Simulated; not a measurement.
**Single-point calculation, with input and output: Li**

Li (I4/mmm, 1 atom in the cell), computed with DFT PBE, scalar-relativistic, plane waves, PAW, no spin polarisation.

The structure derives from an entry of the Crystallography Open Database. It belongs to a series of runs on one base structure; here: strain +0.000 along x and y, +0.040 along z, atoms carried along. Figures and captions count atoms from 1; the log counts them from 0 in places.

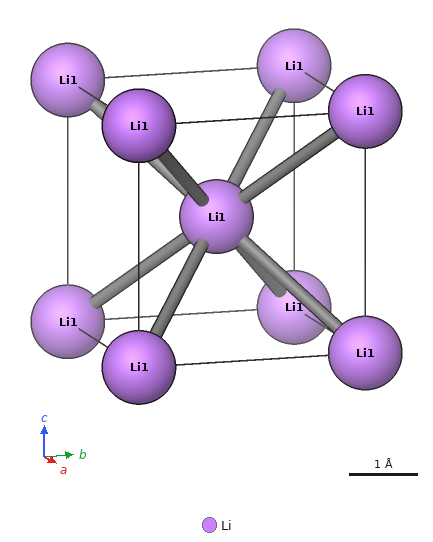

Figure 1. The input geometry (ball-and-stick view of the cell 2 times as large as that of the calculation, set on its symmetry axes, seen slightly off an axis; atoms are numbered from 1 in the order of the input). An atom can appear more than once, as a periodic image. Near neighbours in the periodic cell (some may lie outside the picture): Li has 8 Li at 3.07 Å.

Summary:

```tsv
quantity	value
outcome	converged
space group (tolerance 0.01 Å)	I4/mmm (139)
electrons treated	3
free energy	−204.6818 eV
Fermi energy	0.736 eV
gap on the k-point mesh	none (metallic)
pressure	−1.14 GPa
largest force (length of the vector)	under 0.001 eV/Å
hardware	1 thread of Arm Neoverse V2, 24 GiB of memory available, shared host
wall time	5.2 s
peak memory	0.37 GiB
```

The input:
```yaml
crystal:
  lattice:
    - [-1.75, 1.75, 1.82]
    - [1.75, -1.75, 1.82]
    - [1.75, 1.75, -1.82]
  atoms:
    - { symbol: Li, position: [0.0, 0.0, 0.0] }
basis:
  ecutwfc: 420
kpoints:
  mp_grid: { grid: [20, 20, 20] }
hamiltonian:
  xc: pbe
scf:
  occupations: { method: gaussian, width: 0.15 }
output:
  forces: true
  stress: true
  eigenvalues: true
  write_density: true
  write_potential: true
  elf: true
  volumetric_format: npy
```

Run as:
```bash
dft run input.yaml --threads 1 --pin off --max-ram 2560MiB --backend cpu --events-out ev --progress --plain --runs-dir out
```

Log:
```
Engine: dft, aarch64-unknown-linux-gnu
Pseudopotentials: kind: paw
Pseudopotential: Li, paw, valence charge 3, recommended cutoff 420 eV (normal), Li.paw
Functional definition: PBE
  parameter kappa = 0.804
  parameter beta = 0.06672455060314922
  exchange = pbe_x(kappa = kappa, mu = beta*pi^2/3)
  correlation = pbe_c(beta = beta)
Crystal: 1 atoms, lattice volume = 22.295 Å³
Basis set: ecut = 420 eV, 431 PW (Γ), exchange–correlation on 48×48×48 points (8 copies of the dense FFT grid, shifted against one another)
Bands: 6, of which v1, the nominal top of the filled ones, is band 2 counted from 1 (1 counted from 0)
Symmetry: 16 space group operations
Space group: I4/mmm (ITA 139), of the structure as read, at distance tolerance 2.8e-5 Å
k-points: 641 of 8000
Non-local potential: Li, projectors of the file, l = 0: 3, l = 1: 2, l = 2: 1
PAW form: soft (Blöchl's): semilocal exchange-correlation on the pseudo side does not see the compensation charge
PAW one-centre angular grid: Li, 110 points (default); XC on 64 Gauss nodes
Initial density: superposition of atomic densities (neutral atoms: chi_scale 0, normalization atom), corrected by the library's trained network
Initial wavefunctions: pseudopotential atomic-orbital guess
Functional: x = pbe(κ = 0.804, μ = 0.2195149727645171), c = pbe(β = 0.06672455060314922)
SCF iter   1: F=—  HF=-204.681796 eV  |F-HF|=—  |Δ(HF+E_count)|=         —  Δρ=2.06e-4  dr2=6.25e-6  ethr=1.77e-3  ⟨swp⟩=4.2  Hψ=29744  notcnv=0
preconditioner: auto → none  [metal: Δε(μ)=0.001 eV  Ē_g=10.034 eV  σ=0.150 eV  W_gap=0.00  n_scr=0 (ndim 8)  ℏωp=7.9 eV  f_vac=0.000  D(μ)=0.47/eV (n_scr^D=0)]
SCF iter   2: F=—  HF=-204.681801 eV  |F-HF|=—  |Δ(HF+E_count)|=   4.89e-6  Δρ=1.08e-4  dr2=1.74e-6  ethr=2.08e-7  ⟨swp⟩=1.7  Hψ=9406  notcnv=0
iter 3 did not close the SCF: its close was put off for the readings that it lacked (scf_convergence_deferred on its scf_iter line)
SCF iter   3: F=-204.681805 eV  HF=-204.681805 eV  |F-HF|=8.70e-9  |Δ(HF+E_count)|=   3.29e-6  Δρ=6.52e-6  dr2=6.62e-9  ethr=5.80e-8  ⟨swp⟩=1.7  Hψ=4090  notcnv=0
iter 4 did not close the SCF: its close was put off for the readings that it lacked (scf_convergence_deferred on its scf_iter line)
SCF iter   4: F=-204.681805 eV  HF=-204.681805 eV  |F-HF|=7.19e-11  |Δ(HF+E_count)|=   6.97e-9  Δρ=5.58e-7  dr2=3.96e-11  ethr=2.21e-10  ⟨swp⟩=2.5  Hψ=4624  notcnv=0
iter 5 did not close the SCF: its close was put off for the readings that it lacked (scf_convergence_deferred on its scf_iter line)
SCF iter   5: F=-204.681805 eV  HF=-204.681805 eV  |F-HF|=1.07e-11  |Δ(HF+E_count)|=  8.78e-11  Δρ=3.43e-7  dr2=1.63e-11  ethr=1.32e-12  ⟨swp⟩=2.0  Hψ=4651  notcnv=0
SCF iter   6: F=-204.681805 eV  HF=-204.681805 eV  |F-HF|=2.27e-13  |Δ(HF+E_count)|=  8.24e-12  Δρ=5.08e-8  dr2=3.51e-13  ethr=1.00e-12  ⟨swp⟩=2.6  Hψ=13311  notcnv=0
SCF 1 converged in 6 iterations: F = -204.681805 eV  dr2 = 3.51e-13
  greatest PAW one-centre occupation: 1.000 electrons in one spin orbital (limit 2), on the Li atom at site 0 (counted from 0), in its partial waves of l = 0
SCF converged after 6 iterations
Free energy (F): -204.681805 eV
Harris-Foulkes:  -204.681805 eV  (|F-HF|=2.27e-13)
Internal energy: -204.676532 eV  (E = F + TS)
E sigma→0 (E₀):  -204.679168 eV
Entropy (-TS):   -0.005272 eV (-5.272 meV/atom)
Fermi energy:    0.736152 eV
--- Per-component energies (eV) ---
  E_band       = -92.484419
  E_kinetic    = 20.886920
  E_local      = -135.036084  (includes V_loc(G=0)·N_el)
  E_nonlocal   = -33.284363
  E_hartree    = 40.173672
  E_xc         = -9.917828
  E_vxc        = -12.761724  (∫ρ·V_xc dr)
  E_paw        = -20.999321  (= ΣΔE_a)
  E_vpaw       = -12.636530  (= ΣTr[D̂ρ^β])
  E_aug_tail   = 0.000011  (compensation charges beyond the density's cutoff)
  E_ewald      = -66.499539
  E_smearing   = -0.005272  (= −TS)
  E_closure    = -0.000000  (closes the sum)
  Σ components = -204.681805   (vs F -204.681805, Δ=0.00e0)
--- Forces (eV/Å), atoms counted from 1 ---
  atom   1  Li     0.00000000     0.00000000    -0.00000000
  max |Σ_I F_I| component: 2.47e-32 eV/Å
--- Stress (GPa, compression-positive) ---
       -1.142171      -0.000000       0.000000
       -0.000000      -1.142171       0.000000
        0.000000       0.000000      -1.126234
  P = ⅓ Tr σ = -1.1369 GPa (-11.369 kbar)
--- Band table (eV; the first three rows and the last of 641) ---
  k-point 0: bands = ["-45.9498", "-2.7148", "14.2526", "14.4117", "14.4117", "18.6738"]
  k-point 1: bands = ["-45.9494", "-2.6679", "14.0018", "14.1948", "14.2988", "17.9700"]
  k-point 2: bands = ["-45.9485", "-2.5269", "13.4211", "13.4593", "13.9883", "16.9938"]
  k-point 640: bands = ["-45.9275", "5.3943", "6.1946", "6.1946", "7.8149", "8.3582"]
```

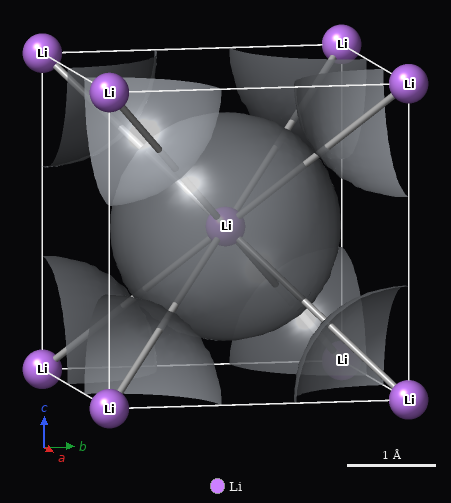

Figure 2. Isosurface of the electron localisation function at 0.45 (grey), seen slightly off an axis. Only the valence region is drawn (cores and ρ < 0.01 e/Å³ removed). Sticks mark near contacts. The outline is the cell set on symmetry axes. The ELF exceeds this value in one network that runs through the whole crystal, counted in one cell of 2 atoms.  Values along the shortest contacts: The fields are those of the smooth PAW valence density.

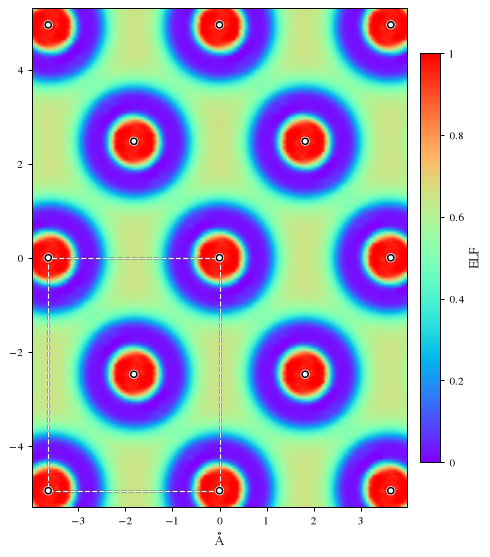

Figure 3. Electron localisation function on the (11̄0) plane of the conventional cell. Circles mark the nuclei in the plane (Li). Li–Li (3.07 Å): the ELF is about 0.55 at the midpoint, which marks nearly free electrons, as in a simple metal. The ELF has a maximum of about 0.65 in the space between the atoms. The strong features right at Li lie inside the PAW spheres (semicore, d or f shells) and say nothing about bonding.
